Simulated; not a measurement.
# The cluster AsSe₂ (doublet): single points with varied inputs

How do the results and run time of the cluster AsSe₂ (doublet) respond when the settings are drawn wide?

The runs use an electronic-structure code, Gaussian basis; the settings change from run to run.

## 1. The geometry

An earlier PBE0-D4 in a triple-zeta def2 set relaxation fixed the geometry.

3 atoms, charge 0, spin multiplicity 2.

Atoms are counted from 1 here; the program's logs count them from 0.

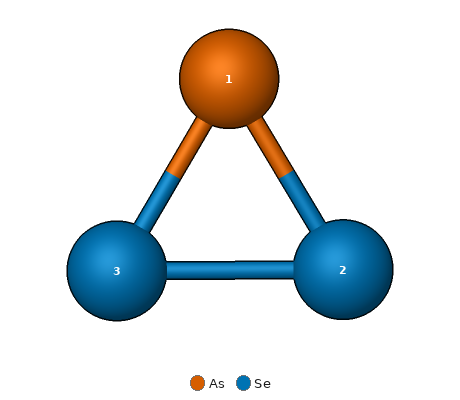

The structure; arsenic orange, selenium blue; atoms are numbered from 1 in the order of the file.

## 2. revPBE0/def2-mTZVPP

Options: multiplicity 4, restricted open-shell orbitals, a point charge of 2.00 e beside it, the search for lower states set to light.

Contents of in.yaml:

```yaml
crystal:
  periodic: [false, false, false]
  atoms:
    - {symbol: As, position_ang: [0.297695, 1.072840, 0.753627]}
    - {symbol: Se, position_ang: [-1.053657, 0.060570, -0.869202]}
    - {symbol: Se, position_ang: [0.755962, -1.133410, 0.115576]}
basis:
  gaussian: {orbitals: def2-mTZVPP, point_charges: [{charge: 2.00, position_ang: [5.422, -0.932, -0.798]}]}
magnetization: {spin_polarized: false, initial_magnetization: 3}
hamiltonian: {xc: {name: revPBE0}}
scf: {lower_state_search: light}
output: {forces: true}
```

The run is started by

```bash
$ dft run in.yaml --threads 4 --pin off --events-out ev --progress --plain --max-ram 3916MiB
```

Standard output:

```text
Functional definition: revPBE0
  name "revPBE0"
  cite "Zhang & Yang, Phys. Rev. Lett. 80, 890 (1998) doi:10.1103/PhysRevLett.80.890"
  cite "Adamo & Barone, J. Chem. Phys. 110, 6158 (1999) doi:10.1063/1.478522"
  cite "Perdew, Burke & Ernzerhof, Phys. Rev. Lett. 77, 3865 (1996) doi:10.1103/PhysRevLett.77.3865"
  parameter a = 0.25
  parameter kappa = 1.245
  parameter beta = 0.06672455060314922
  exchange = (1 - a)*pbe_x(kappa = kappa, mu = beta*pi^2/3) + a*exact_x
  correlation = pbe_c(beta = beta)
1025 factors; integrals over basis functions are off by at most 6.3e-4 eV
mean field evaluation 1: about -191525.6206 eV, gradient 1.8e1 eV
mean field evaluation 2: about -191525.6263 eV, gradient 1.8e1 eV
mean field evaluation 4: about -191526.5532 eV, gradient 5.4e0 eV
mean field evaluation 8: about -191526.6236 eV, gradient 1.6e-1 eV
mean field evaluation 16: about -191526.6237 eV, gradient 8.3e-5 eV
mean field -191526.62368201 eV, -7038.4735989057 hartree, gradient 2.0e-5 eV, S^2 3.750000; 2 other end points of the search recorded, 0 dependent functions left out
the calculation of the forces begins
reference -191526.62370891 eV, -7038.4735998942 hartree; 52, 49 occupied and 56, 59 virtual orbitals, 1025 factors
Total energy: -191526.62370891 eV, -7038.4735998942 hartree
Atom 0 at     0.297695     1.072840     0.753627 Å, force     0.082987     0.297774     0.246683 eV/Å
Atom 1 at    -1.053657     0.060570    -0.869202 Å, force    -3.006907     1.676506    -1.645994 eV/Å
Atom 2 at     0.755962    -1.133410     0.115576 Å, force     3.240978    -1.909844     1.305405 eV/Å
Dipole moment:    -0.613859     0.411293    -0.009048 e Å
```

Wall time 3.2 s (4 threads of Arm Neoverse V1, shared host).

Largest force 3.982 eV/Å, dipole 3.55 D.

## 3. wB97X-V/def2-SVPD

Contents of in.yaml:

```yaml
crystal:
  periodic: [false, false, false]
  atoms:
    - {symbol: As, position_ang: [0.297695, 1.072840, 0.753627]}
    - {symbol: Se, position_ang: [-1.053657, 0.060570, -0.869202]}
    - {symbol: Se, position_ang: [0.755962, -1.133410, 0.115576]}
basis:
  gaussian: {orbitals: def2-SVPD}
magnetization: {spin_polarized: true, initial_magnetization: 1}
hamiltonian: {xc: {name: wB97X-V}}
output: {forces: true}
```

Same command.

Standard output, shortened:

```text
Functional definition: wB97X-V
  name "wB97X-V"
  cite "Mardirossian & Head-Gordon, Phys. Chem. Chem. Phys. 16, 9904 (2014) doi:10.1039/C3CP54374A"
  cite "Becke, J. Chem. Phys. 107, 8554 (1997) doi:10.1063/1.475007"
  cite "Vydrov & Van Voorhis, J. Chem. Phys. 133, 244103 (2010) doi:10.1063/1.3521275"
[...]
      + integral(e_c_pw_opposite_spin*poly(b97_u_opposite, cos0, cos1)) + vv10(b, c)
1144 factors; integrals over basis functions are off by at most 6.1e-4 eV
303 factors; integrals over basis functions are off by at most 1.8e-5 eV
[...]
mean field -191499.89825790 eV, -7037.4914576846 hartree, gradient 5.4e-5 eV, S^2 0.754872; 1 other end points of the search recorded, 0 dependent functions left out
[...]
reference -191499.89825531 eV, -7037.4914575895 hartree; 51, 50 occupied and 69, 70 virtual orbitals, 1144 factors
Total energy: -191499.89825531 eV, -7037.4914575895 hartree
Atom 0 at     0.297695     1.072840     0.753627 Å, force    -0.015219    -0.055740    -0.038943 eV/Å
Atom 1 at    -1.053657     0.060570    -0.869202 Å, force     0.023054     0.017459     0.027774 eV/Å
Atom 2 at     0.755962    -1.133410     0.115576 Å, force    -0.007836     0.038281     0.011169 eV/Å
Dipole moment:     0.050115     0.180668     0.126898 e Å
```

Run time: 9.5 s. Hardware: 4 threads of Arm Neoverse V1, shared host; peak memory 0.69 GiB.

Largest force 0.070 eV/Å, dipole 1.09 D, ⟨S²⟩ 0.755.

## 4. wB97M-V/aug-cc-pVDZ

Options: a point charge of 1.00 e beside it, the search for lower states set to off.

in.yaml, as its differences from that of step 3:

```diff
@@ -7,5 +7,5 @@
 basis:
-  gaussian: {orbitals: def2-SVPD}
+  gaussian: {orbitals: aug-cc-pVDZ, point_charges: [{charge: 1.00, position_ang: [4.609, 0.169, -0.822]}]}
 magnetization: {spin_polarized: true, initial_magnetization: 1}
-hamiltonian: {xc: {name: wB97X-V}}
-output: {forces: true}
+hamiltonian: {xc: {name: wB97M-V}}
+scf: {lower_state_search: off}
```

Same command.

Standard output, shortened:

```text
Functional definition: wB97M-V
  name "wB97M-V"
  cite "Mardirossian & Head-Gordon, J. Chem. Phys. 144, 214110 (2016) doi:10.1063/1.4952647"
  cite "Becke, J. Chem. Phys. 107, 8554 (1997) doi:10.1063/1.475007"
  cite "Vydrov & Van Voorhis, J. Chem. Phys. 133, 244103 (2010) doi:10.1063/1.3521275"
  # Of w^i u^j: cxij and so on, Table III.
[...]
  gx(w, u) = 1 - cx + cx01*u + cx10*w
  gss(w, u) = css00 + css04*u^4 + css10*w + css20*w^2 + css43*w^4*u^3
  gos(w, u) = cos00 + cos10*w + (cos20 + cos21*u)*w^2 + (cos60 + cos61*u)*w^6
[...]
      + integral(e_c_pw_mod_opposite_spin*gos(b97_w_opposite, b97_u_opposite)) + vv10(b, c)
[...]
1247 factors; integrals over basis functions are off by at most 5.3e-4 eV
377 factors; integrals over basis functions are off by at most 1.3e-5 eV
[...]
mean field -191528.73518690 eV, -7038.5511952790 hartree, gradient 6.2e-6 eV, S^2 0.754422; 0 other end points of the search recorded, 0 dependent functions left out
reference -191528.73524867 eV, -7038.5511975491 hartree; 51, 50 occupied and 57, 58 virtual orbitals, 1247 factors
Total energy: -191528.73524867 eV, -7038.5511975491 hartree
Checks for a lower state left out: stability, starts, cluster_reference, orbital_swaps, neighbouring_geometries, increment
```

It took 8 s on 4 threads of Arm Neoverse V1, shared host.

⟨S²⟩ 0.754.

## 5. HSE06/def2-TZVP

This run has atoms shaken by 0.08 Å, a grid of angular degree 47.

Contents of in.yaml:

```yaml
crystal:
  periodic: [false, false, false]
  atoms:
    - {symbol: As, position_ang: [0.228627, 0.967216, 0.841809]}
    - {symbol: Se, position_ang: [-1.081725, 0.084995, -0.898426]}
    - {symbol: Se, position_ang: [0.823605, -1.195477, 0.102682]}
basis:
  gaussian: {orbitals: def2-TZVP, final_grid: {core_spheres: 20, valence_spheres: 16, degree: 47}}
magnetization: {spin_polarized: true, initial_magnetization: 1}
hamiltonian: {xc: {name: HSE06}}
scf: {omitted_lower_state_checks: [starts]}
```

Same command.

Standard output, shortened:

```text
Functional definition: HSE06
  name "HSE06"
  cite "Heyd, Scuseria & Ernzerhof, J. Chem. Phys. 118, 8207 (2003) doi:10.1063/1.1564060"
  cite "Krukau, Vydrov, Izmaylov & Scuseria, J. Chem. Phys. 125, 224106 (2006) doi:10.1063/1.2404663"
  cite "Heyd & Scuseria, J. Chem. Phys. 120, 7274 (2004) doi:10.1063/1.1668634"
  cite "Ernzerhof & Perdew, J. Chem. Phys. 109, 3313 (1998) doi:10.1063/1.476928"
  cite "Perdew, Burke & Ernzerhof, Phys. Rev. Lett. 77, 3865 (1996) doi:10.1103/PhysRevLett.77.3865"
  parent pbe
[...]
  # The whole range is PBE's own exchange, as in plane waves. The composition of these papers is wPBEh.
[...]
981 factors; integrals over basis functions are off by at most 9.0e-4 eV
57 factors; integrals over basis functions are off by at most 1.4e-6 eV
[...]
mean field -191518.79134468 eV, -7038.1857658178 hartree, gradient 1.8e-5 eV, S^2 0.755204; 0 other end points of the search recorded, 0 dependent functions left out
reference -191518.79137309 eV, -7038.1857668619 hartree; 51, 50 occupied and 93, 94 virtual orbitals, 981 factors
Total energy: -191518.79137309 eV, -7038.1857668619 hartree
Checks for a lower state left out: starts
```

Run time: 6 s. Hardware: 4 threads of Arm Neoverse V1, shared host; peak memory 0.56 GiB.

⟨S²⟩ 0.755.

## 6. The runs in one table

```tsv
level	charge	multiplicity	geometry	functions	energy (eV)	time
revPBE0/def2-mTZVPP	0	4	relaxed, point charge	108	-191526.624	3.2 s
wB97X-V/def2-SVPD	0	2	relaxed	120	-191499.898	9.5 s
wB97M-V/aug-cc-pVDZ	0	2	relaxed, point charge	108	-191528.735	8 s
HSE06/def2-TZVP	0	2	shaken	144	-191518.791	6 s
```

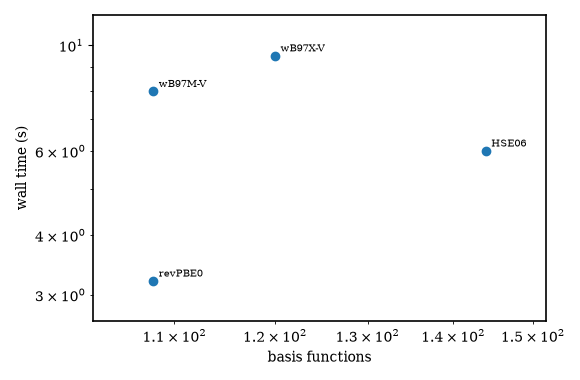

Wall time against the number of basis functions (shared host).

## 7. Results

```
quantity                       value
    runs                           4
quickest  revPBE0/def2-mTZVPP, 3.2 s
 slowest    wB97X-V/def2-SVPD, 9.5 s
```

What this shows: The runs differ in state or geometry as well as level, so their energies can't be set against each other. Run time spans a factor of 3, from revPBE0/def2-mTZVPP to wB97X-V/def2-SVPD. The jobs differ in tasks and options as well as level. At the PBE0-D4/def2-TZVP geometry and in the same state, the sound runs without point charges leave forces up to 0.07 eV/Å (wB97X-V/def2-SVPD).
